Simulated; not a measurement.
## Run report: GaMo₂₀H₃C, geometry relaxation (part 1 of 3)

GaMo₂₀H₃C (slab, 25 atoms in the cell), computed with DFT PBE+D3(BJ), scalar-relativistic, plane waves, PAW, no spin polarisation.

The structure derives from an entry of the Crystallography Open Database. The input holds or restrains some coordinates. Forces given for the steps count only the free coordinates. It belongs to a series of runs on one base structure; here: GaCH3 put at a top Mo site. Figures and captions count atoms from 1; the log counts them from 0 in places.

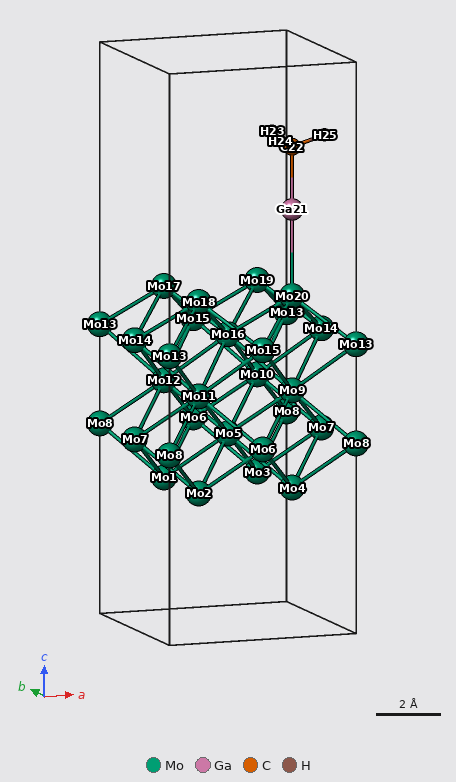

*The structure as given in the input (ball-and-stick view of the cell of the calculation, with the vacuum cut short, seen slightly off an axis; atoms are numbered from 1 in the order of the input). An atom can appear more than once, as a periodic image.*

## Results in brief

```tsv
quantity	value
outcome	converged under the restraints of the input
electrons treated	300
free energy	−103196.9613 eV
work function, top face	3.81 eV
work function, bottom face	4.01 eV
Fermi energy	3.734 eV
gap on the k-point mesh	none (metallic)
final volume	1082.52 Å³
work function (upper face)	3.81 eV
largest force (length of the vector) at the end, held atoms and coordinates included	1.006 eV/Å
hardware	4 threads of Intel Xeon @ 2.50GHz (Skylake/Cascade Lake), 32 GiB of memory available, shared host
wall time	11 min (CPU time 42 min)
peak memory	4.6 GiB
```

## Remarks

The program warns: the exchange-correlation potential is rough where the density is thin.

## Input file
```yaml
crystal:
  lattice:
    - [6.2604336858, 0.0, 0.0]
    - [0.0, 6.2604336858, 0.0]
    - [0.0, 0.0, 27.6201336858]
  atoms:
    - { symbol: Mo, position: [0.25, 0.75, 0.3077465191] }
    - { symbol: Mo, position: [0.25, 0.25, 0.3077465191] }
    - { symbol: Mo, position: [0.75, 0.75, 0.3077465191] }
    - { symbol: Mo, position: [0.75, 0.25, 0.3077465191] }
    - { symbol: Mo, position: [0.5, 0.5, 0.3644120096] }
    - { symbol: Mo, position: [0.5, 0.0, 0.3644120096] }
    - { symbol: Mo, position: [0.0, 0.5, 0.3644120096] }
    - { symbol: Mo, position: [0.0, 0.0, 0.3644120096] }
    - { symbol: Mo, position: [0.75, 0.25, 0.4199729028] }
    - { symbol: Mo, position: [0.75, 0.75, 0.4199729028] }
    - { symbol: Mo, position: [0.25, 0.25, 0.4199729028] }
    - { symbol: Mo, position: [0.25, 0.75, 0.4199729028] }
    - { symbol: Mo, position: [0.0, 0.0, 0.47899143] }
    - { symbol: Mo, position: [0.0, 0.5, 0.47899143] }
    - { symbol: Mo, position: [0.5, 0.0, 0.47899143] }
    - { symbol: Mo, position: [0.5, 0.5, 0.47899143] }
    - { symbol: Mo, position: [0.25, 0.75, 0.5289920466] }
    - { symbol: Mo, position: [0.25, 0.25, 0.5289920466] }
    - { symbol: Mo, position: [0.75, 0.75, 0.5289920466] }
    - { symbol: Mo, position: [0.75, 0.25, 0.5289920466] }
    - { symbol: Ga, position: [0.75, 0.25, 0.6289191517] }
    - { symbol: C, position: [0.75, 0.25, 0.7013300973] }
    - { symbol: H, position: [0.7011348772, 0.4069272223, 0.7143532059] }
    - { symbol: H, position: [0.6385296003, 0.1292179511, 0.7143532059] }
    - { symbol: H, position: [0.9103355225, 0.2138548265, 0.7143532059] }
basis:
  ecutwfc: 420
kpoints:
  mp_grid: { grid: [5, 5, 1] }
hamiltonian:
  xc: pbe
  dispersion: d3bj
scf:
  occupations: { method: gaussian, width: 0.1 }
output:
  forces: true
  eigenvalues: true
  write_density: true
  write_potential: true
  elf: true
  volumetric_format: npy
relax:
  adjacent_minimum: "off"
  f_tol: 0.03
  max_steps: 70
  constraints: [{ sites: [0, 1, 2, 3, 4, 5, 6, 7] }]
efield:
  axis: 3
  dipole_correction: true
  ramp_width: 0.04
```

Launch command:
```bash
dft run input.yaml --threads 4 --pin off --max-ram 10240MiB --backend cpu --events-out ev --progress --plain --runs-dir out
```

## What the program printed
```
Engine: dft, x86_64-unknown-linux-gnu
Pseudopotentials: kind: paw
Pseudopotential: Mo, paw, valence charge 14, recommended cutoff 420 eV (normal), Mo.paw
Pseudopotential: Ga, paw, valence charge 13, recommended cutoff 420 eV (normal), Ga.paw
Pseudopotential: C, paw, valence charge 4, recommended cutoff 420 eV (normal), C.paw
Pseudopotential: H, paw, valence charge 1, recommended cutoff 420 eV (normal), H.paw
Functional definition: PBE
  parameter kappa = 0.804
  parameter beta = 0.06672455060314922
  exchange = pbe_x(kappa = kappa, mu = beta*pi^2/3)
  correlation = pbe_c(beta = beta)
Crystal: 25 atoms, lattice volume = 1082.517 Å³
Basis set: ecut = 420 eV, 21201 PW (Γ), exchange–correlation on 90×90×384 points (8 copies of the dense FFT grid, shifted against one another)
Bands: 180, of which v1, the nominal top of the filled ones, is band 150 counted from 1 (149 counted from 0)
Symmetry: 1 space group operations
Space group: P1 (ITA 1), of the structure as read, at distance tolerance 1.0e-4 Å
k-points: 13 of 25 (time reversal used)
Non-local potential: Mo, projectors of the file, l = 0: 3, l = 1: 2, l = 2: 2, l = 3: 1
Non-local potential: Ga, projectors of the file, l = 0: 2, l = 1: 2, l = 2: 3, l = 3: 1
Non-local potential: C, projectors of the file, l = 0: 2, l = 1: 2, l = 2: 1
Non-local potential: H, projectors of the file, l = 0: 2, l = 1: 1
PAW form: soft (Blöchl's): semilocal exchange-correlation on the pseudo side does not see the compensation charge
PAW one-centre angular grid: Mo, 590 points (default); XC on 64 Gauss nodes
PAW one-centre angular grid: Ga, 590 points (default); XC on 64 Gauss nodes
PAW one-centre angular grid: C, 110 points (default); XC on 64 Gauss nodes
PAW one-centre angular grid: H, 110 points (default); XC on 64 Gauss nodes
Initial density: superposition of atomic densities (neutral atoms: chi_scale 0, normalization atom), corrected by the library's trained network
Initial wavefunctions: pseudopotential atomic-orbital guess
Functional: x = pbe(κ = 0.804, μ = 0.2195149727645171), c = pbe(β = 0.06672455060314922)
SCF iter   1: F=—  HF=-103197.077630 eV  |F-HF|=—  |Δ(HF+E_count)|=         —  Δρ=1.11e-2  dr2=1.72e1  ethr=1.77e-3  p=0.070 e·Å  D=1.17e-2 V/Å  ΔV_dip=-0.32 eV  dr2_dipole=4.87e0  V_vac-E_F(+/−)=3.78/4.10 eV  ⟨swp⟩=8.2  Hψ=10021  notcnv=0
efield: sawtooth ramp at fractional position 0.9910 (placed from the atoms, in the widest stretch of the axis that holds none; the zero of the levels goes with the place), width 0.0400; the density the first Hamiltonian is built on has a dipole p = 0.070 e·Å; the dipole correction subtracts the counter field D = 1.17e-2 V/Å, which shifts the + side's vacuum level by -0.32 eV against the − side's; the planar-averaged density in the ramp window peaks in size at 1.3e-5 e/Å³
preconditioner: auto → LDOS  [metal: Δε(μ)=0.016 eV  Ē_g=4.950 eV  σ=0.100 eV  W_gap=0.09  n_scr=174 (ndim 8)  ℏωp=13.4 eV  f_vac=0.590  D(μ)=28.67/eV (n_scr^D=174)  β→1.0]
SCF iter   2: F=—  HF=-103196.697802 eV  |F-HF|=—  |Δ(HF+E_count)|=   3.80e-1  Δρ=5.07e-3  dr2=5.53e-1  ethr=1.77e-3  p=0.142 e·Å  D=2.38e-2 V/Å  ΔV_dip=-0.66 eV  dr2_dipole=4.34e-2  V_vac-E_F(+/−)=3.35/4.00 eV  ⟨swp⟩=2.0  Hψ=2832  notcnv=0  defer=212
SCF iter   3: F=—  HF=-103196.670365 eV  |F-HF|=—  |Δ(HF+E_count)|=   2.74e-2  Δρ=2.09e-3  dr2=1.55e-1  ethr=1.84e-4  p=0.096 e·Å  D=1.61e-2 V/Å  ΔV_dip=-0.44 eV  dr2_dipole=1.39e-2  V_vac-E_F(+/−)=3.56/4.00 eV  ⟨swp⟩=2.0  Hψ=3675  notcnv=0  defer=214
SCF iter   4: F=—  HF=-103196.660854 eV  |F-HF|=—  |Δ(HF+E_count)|=   9.51e-3  Δρ=5.31e-4  dr2=7.86e-3  ethr=5.17e-5  p=0.108 e·Å  D=1.81e-2 V/Å  ΔV_dip=-0.50 eV  dr2_dipole=2.66e-5  V_vac-E_F(+/−)=3.51/4.01 eV  ⟨swp⟩=2.0  Hψ=2966  notcnv=0  defer=214
SCF iter   5: F=—  HF=-103196.660194 eV  |F-HF|=—  |Δ(HF+E_count)|=   6.59e-4  Δρ=1.44e-4  dr2=1.28e-3  ethr=2.62e-6  p=0.109 e·Å  D=1.81e-2 V/Å  ΔV_dip=-0.50 eV  dr2_dipole=1.07e-4  V_vac-E_F(+/−)=3.51/4.01 eV  ⟨swp⟩=2.8  Hψ=3542  notcnv=0  defer=207
SCF iter   6: F=—  HF=-103196.660237 eV  |F-HF|=—  |Δ(HF+E_count)|=   4.23e-5  Δρ=6.68e-5  dr2=2.12e-4  ethr=4.26e-7  p=0.109 e·Å  D=1.82e-2 V/Å  ΔV_dip=-0.50 eV  dr2_dipole=4.39e-5  V_vac-E_F(+/−)=3.51/4.01 eV  ⟨swp⟩=2.0  Hψ=2967  notcnv=0  defer=207
SCF iter   7: F=—  HF=-103196.660252 eV  |F-HF|=—  |Δ(HF+E_count)|=   1.49e-5  Δρ=2.67e-5  dr2=3.81e-5  ethr=7.08e-8  p=0.110 e·Å  D=1.83e-2 V/Å  ΔV_dip=-0.51 eV  dr2_dipole=2.49e-6  V_vac-E_F(+/−)=3.51/4.01 eV  ⟨swp⟩=2.0  Hψ=2959  notcnv=0  defer=207
SCF iter   8: F=-103196.660249 eV  HF=-103196.660251 eV  |F-HF|=1.26e-6  |Δ(HF+E_count)|=   1.11e-6  Δρ=7.79e-6  dr2=2.42e-6  ethr=7.50e-9  p=0.110 e·Å  D=1.84e-2 V/Å  ΔV_dip=-0.51 eV  dr2_dipole=2.67e-7  V_vac-E_F(+/−)=3.51/4.01 eV  ⟨swp⟩=23.9  Hψ=24862  notcnv=0
SCF 1 converged in 8 iterations: F = -103196.660249 eV  dr2 = 2.42e-6
  Residual-converged pass: ⟨swp⟩=1.1  Hψ=2393  notcnv=0  max |occ|·‖R‖ = 7.0e-9 eV (tolerance 1.0e-8 eV)  dr2=2.42e-6  dr2_onsite=5.00e-8  max |Δocc| = 6.6e-11
  greatest PAW one-centre occupation: 0.998 electrons in one spin orbital (limit 2), on the Mo atom at site 16 (counted from 0), in its partial waves of l = 0
relax step   1: F+E_penalty+E_count = -103196.66024935 eV  Δ(F+E_penalty+E_count) = +0.000e0 eV  max|allowed force component| = 1.773e0 eV/Å  Δτ_max = 0.0000 Å  (8 SCF iters, dr2 threshold 2.25e-5 eV, accepted)
Initial density: handed on by an earlier stage of this run
Initial wavefunctions: those handed on with the density
iter 1 solved again at ethr=1.88e-3 eV; its pass at ethr=3.10e-3 eV (dr2=5.65e0 eV) is discarded
SCF iter   1: F=—  HF=-103197.108401 eV  |F-HF|=—  |Δ(HF+E_count)|=         —  Δρ=8.95e-3  dr2=5.67e0  ethr=1.88e-3  p=0.110 e·Å  D=1.84e-2 V/Å  ΔV_dip=-0.51 eV  dr2_dipole=1.76e0  V_vac-E_F(+/−)=3.52/4.03 eV  ⟨swp⟩=1.0  Hψ=8188  notcnv=0  defer=170
efield: sawtooth ramp at fractional position 0.9910 (handed on by an earlier solve), width 0.0400; the density the first Hamiltonian is built on has a dipole p = 0.110 e·Å; the dipole correction subtracts the counter field D = 1.84e-2 V/Å, which shifts the + side's vacuum level by -0.51 eV against the − side's; the planar-averaged density in the ramp window peaks in size at 1.2e-6 e/Å³
preconditioner: auto → LDOS  [metal: Δε(μ)=0.007 eV  Ē_g=4.874 eV  σ=0.100 eV  W_gap=0.04  n_scr=174 (ndim 8)  ℏωp=13.4 eV  f_vac=0.589  D(μ)=32.53/eV (n_scr^D=248)  β→1.0]
SCF iter   2: F=—  HF=-103196.899142 eV  |F-HF|=—  |Δ(HF+E_count)|=   2.09e-1  Δρ=4.45e-3  dr2=4.88e-1  ethr=1.88e-3  p=0.050 e·Å  D=8.36e-3 V/Å  ΔV_dip=-0.23 eV  dr2_dipole=4.47e-2  V_vac-E_F(+/−)=3.78/4.01 eV  ⟨swp⟩=2.0  Hψ=3147  notcnv=0  defer=170
SCF iter   3: F=—  HF=-103196.841718 eV  |F-HF|=—  |Δ(HF+E_count)|=   5.74e-2  Δρ=1.93e-3  dr2=1.09e-1  ethr=1.63e-4  p=-0.018 e·Å  D=-2.94e-3 V/Å  ΔV_dip=0.08 eV  dr2_dipole=4.77e-3  V_vac-E_F(+/−)=4.10/4.02 eV  ⟨swp⟩=3.0  Hψ=3632  notcnv=0  defer=198
SCF iter   4: F=—  HF=-103196.830266 eV  |F-HF|=—  |Δ(HF+E_count)|=   1.15e-2  Δρ=3.39e-4  dr2=5.57e-3  ethr=3.63e-5  p=-0.000 e·Å  D=-4.51e-5 V/Å  ΔV_dip=0.00 eV  dr2_dipole=4.28e-4  V_vac-E_F(+/−)=4.02/4.02 eV  ⟨swp⟩=2.6  Hψ=2995  notcnv=0  defer=198
SCF iter   5: F=—  HF=-103196.829956 eV  |F-HF|=—  |Δ(HF+E_count)|=   3.10e-4  Δρ=1.65e-4  dr2=1.07e-3  ethr=1.86e-6  p=0.003 e·Å  D=4.22e-4 V/Å  ΔV_dip=-0.01 eV  dr2_dipole=8.20e-7  V_vac-E_F(+/−)=4.01/4.02 eV  ⟨swp⟩=3.0  Hψ=3545  notcnv=0  defer=199
SCF iter   6: F=—  HF=-103196.829923 eV  |F-HF|=—  |Δ(HF+E_count)|=   3.32e-5  Δρ=4.58e-5  dr2=1.06e-4  ethr=3.33e-8  p=0.003 e·Å  D=4.61e-4 V/Å  ΔV_dip=-0.01 eV  dr2_dipole=1.06e-5  V_vac-E_F(+/−)=4.01/4.02 eV  ⟨swp⟩=24.2  Hψ=25809  notcnv=0
SCF iter   7: F=-103196.829904 eV  HF=-103196.829924 eV  |F-HF|=1.92e-5  |Δ(HF+E_count)|=   8.65e-7  Δρ=1.96e-5  dr2=1.56e-5  ethr=3.33e-8  p=0.003 e·Å  D=5.42e-4 V/Å  ΔV_dip=-0.01 eV  dr2_dipole=4.55e-6  V_vac-E_F(+/−)=4.00/4.02 eV  ⟨swp⟩=12.7  Hψ=20926  notcnv=0
SCF 2 converged in 7 iterations: F = -103196.829904 eV  dr2 = 1.56e-5
[... from here on the iterations of each SCF are left out, up to the last one ...]
relax step   2: F+E_penalty+E_count = -103196.82990435 eV  Δ(F+E_penalty+E_count) = -1.697e-1 eV  max|allowed force component| = 1.702e0 eV/Å  Δτ_max = 0.1934 Å  (7 SCF iters, dr2 threshold 1.00e-4 eV, accepted)
efield: sawtooth ramp at fractional position 0.9910 (handed on by an earlier solve), width 0.0400; the density the first Hamiltonian is built on has a dipole p = 0.003 e·Å; the dipole correction subtracts the counter field D = 5.43e-4 V/Å, which shifts the + side's vacuum level by -0.01 eV against the − side's; the planar-averaged density in the ramp window peaks in size at 2.3e-6 e/Å³
preconditioner: auto → LDOS  [metal: Δε(μ)=0.008 eV  Ē_g=4.831 eV  σ=0.100 eV  W_gap=0.05  n_scr=174 (ndim 8)  ℏωp=13.4 eV  f_vac=0.593  D(μ)=34.81/eV (n_scr^D=264)  β→1.0]
SCF 3 converged in 7 iterations: F = -103196.935951 eV  dr2 = 4.04e-5
relax step   3: F+E_penalty+E_count = -103196.93595102 eV  Δ(F+E_penalty+E_count) = -1.060e-1 eV  max|allowed force component| = 3.767e-1 eV/Å  Δτ_max = 0.1946 Å  (7 SCF iters, dr2 threshold 1.00e-4 eV, accepted)
efield: sawtooth ramp at fractional position 0.9910 (handed on by an earlier solve), width 0.0400; the density the first Hamiltonian is built on has a dipole p = 0.030 e·Å; the dipole correction subtracts the counter field D = 4.99e-3 V/Å, which shifts the + side's vacuum level by -0.14 eV against the − side's; the planar-averaged density in the ramp window peaks in size at 2.7e-6 e/Å³
preconditioner: auto → LDOS  [metal: Δε(μ)=0.009 eV  Ē_g=4.853 eV  σ=0.100 eV  W_gap=0.05  n_scr=174 (ndim 8)  ℏωp=13.4 eV  f_vac=0.591  D(μ)=34.29/eV (n_scr^D=264)  β→1.0]
SCF 4 converged in 6 iterations: F = -103196.959477 eV  dr2 = 7.88e-6
relax step   4: F+E_penalty+E_count = -103196.95947664 eV  Δ(F+E_penalty+E_count) = -2.353e-2 eV  max|allowed force component| = 2.836e-1 eV/Å  Δτ_max = 0.0303 Å  (6 SCF iters, dr2 threshold 8.87e-6 eV, accepted)
efield: sawtooth ramp at fractional position 0.9910 (handed on by an earlier solve), width 0.0400; the density the first Hamiltonian is built on has a dipole p = 0.047 e·Å; the dipole correction subtracts the counter field D = 7.82e-3 V/Å, which shifts the + side's vacuum level by -0.22 eV against the − side's; the planar-averaged density in the ramp window peaks in size at 2.7e-6 e/Å³
preconditioner: auto → LDOS  [metal: Δε(μ)=0.011 eV  Ē_g=4.856 eV  σ=0.100 eV  W_gap=0.06  n_scr=174 (ndim 8)  ℏωp=13.4 eV  f_vac=0.591  D(μ)=34.63/eV (n_scr^D=264)  β→1.0]
SCF 5 converged in 4 iterations: F = -103196.961208 eV  dr2 = 2.43e-6
relax step   5: F+E_penalty+E_count = -103196.96120845 eV  Δ(F+E_penalty+E_count) = -1.732e-3 eV  max|allowed force component| = 4.904e-2 eV/Å  Δτ_max = 0.0083 Å  (4 SCF iters, dr2 threshold 5.03e-6 eV, accepted)
SCF iter   1: F=—  HF=-103196.961084 eV  |F-HF|=—  |Δ(HF+E_count)|=         —  Δρ=1.86e-4  dr2=3.56e-4  ethr=4.99e-7  p=0.045 e·Å  D=7.54e-3 V/Å  ΔV_dip=-0.21 eV  dr2_dipole=2.88e-6  V_vac-E_F(+/−)=3.80/4.01 eV  ⟨swp⟩=3.0  Hψ=3989  notcnv=0
efield: sawtooth ramp at fractional position 0.9910 (handed on by an earlier solve), width 0.0400; the density the first Hamiltonian is built on has a dipole p = 0.045 e·Å; the dipole correction subtracts the counter field D = 7.54e-3 V/Å, which shifts the + side's vacuum level by -0.21 eV against the − side's; the planar-averaged density in the ramp window peaks in size at 2.7e-6 e/Å³
preconditioner: auto → LDOS  [metal: Δε(μ)=0.011 eV  Ē_g=4.854 eV  σ=0.100 eV  W_gap=0.06  n_scr=174 (ndim 8)  ℏωp=13.4 eV  f_vac=0.591  D(μ)=34.63/eV (n_scr^D=264)  β→1.0]
SCF iter   2: F=—  HF=-103196.961096 eV  |F-HF|=—  |Δ(HF+E_count)|=   1.18e-5  Δρ=1.49e-4  dr2=3.46e-4  ethr=1.19e-7  p=0.041 e·Å  D=6.82e-3 V/Å  ΔV_dip=-0.19 eV  dr2_dipole=1.21e-7  V_vac-E_F(+/−)=3.82/4.01 eV  ⟨swp⟩=3.0  Hψ=4258  notcnv=0
SCF iter   3: F=—  HF=-103196.960991 eV  |F-HF|=—  |Δ(HF+E_count)|=   1.05e-4  Δρ=2.26e-5  dr2=8.43e-6  ethr=1.15e-7  p=0.043 e·Å  D=7.22e-3 V/Å  ΔV_dip=-0.20 eV  dr2_dipole=4.24e-7  V_vac-E_F(+/−)=3.81/4.01 eV  ⟨swp⟩=3.0  Hψ=3360  notcnv=0
SCF iter   4: F=—  HF=-103196.961339 eV  |F-HF|=—  |Δ(HF+E_count)|=   3.47e-4  Δρ=5.46e-6  dr2=6.20e-7  ethr=2.81e-9  p=0.043 e·Å  D=7.24e-3 V/Å  ΔV_dip=-0.20 eV  dr2_dipole=7.99e-8  V_vac-E_F(+/−)=3.81/4.01 eV  ⟨swp⟩=3.0  Hψ=3849  notcnv=0
SCF iter   5: F=-103196.961339 eV  HF=-103196.961339 eV  |F-HF|=5.44e-8  |Δ(HF+E_count)|=   1.58e-7  Δρ=1.58e-6  dr2=9.22e-8  ethr=3.33e-11  p=0.043 e·Å  D=7.23e-3 V/Å  ΔV_dip=-0.20 eV  dr2_dipole=6.07e-9  V_vac-E_F(+/−)=3.81/4.01 eV  ⟨swp⟩=15.6  Hψ=19330  notcnv=0
SCF 6 converged in 5 iterations: F = -103196.961339 eV  dr2 = 9.22e-8
relax step   6: F+E_penalty+E_count = -103196.96133864 eV  Δ(F+E_penalty+E_count) = -1.302e-4 eV  max|allowed force component| = 1.536e-2 eV/Å  Δτ_max = 0.0048 Å  (5 SCF iters, accepted)
```

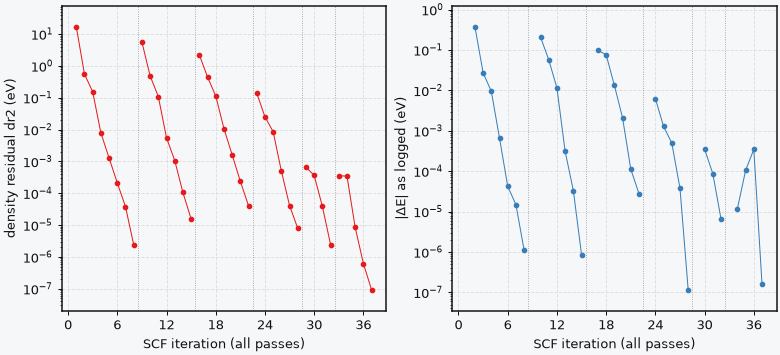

*Convergence of the self-consistent field: density residual dr2 and size of the energy change against the SCF iteration. The dotted lines part the SCF passes of the relaxation: geometry steps, rejected trials and re-solves on a re-selected basis.*

The 6 passes take 4 to 8 iterations each, 37 in all.

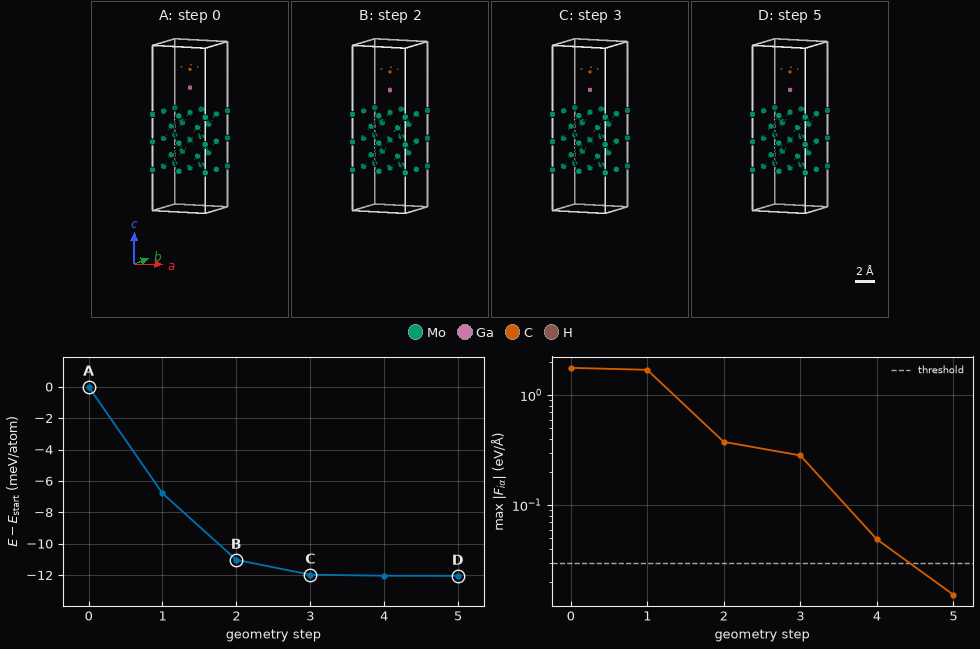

*Frames of the restrained relaxation (ball-and-stick view of the cell of the calculation, with the vacuum cut short (origin shifted), seen slightly off an axis) above the curves, on which the letters mark them (the first geometry is step 0 here and step 1 in the log).*
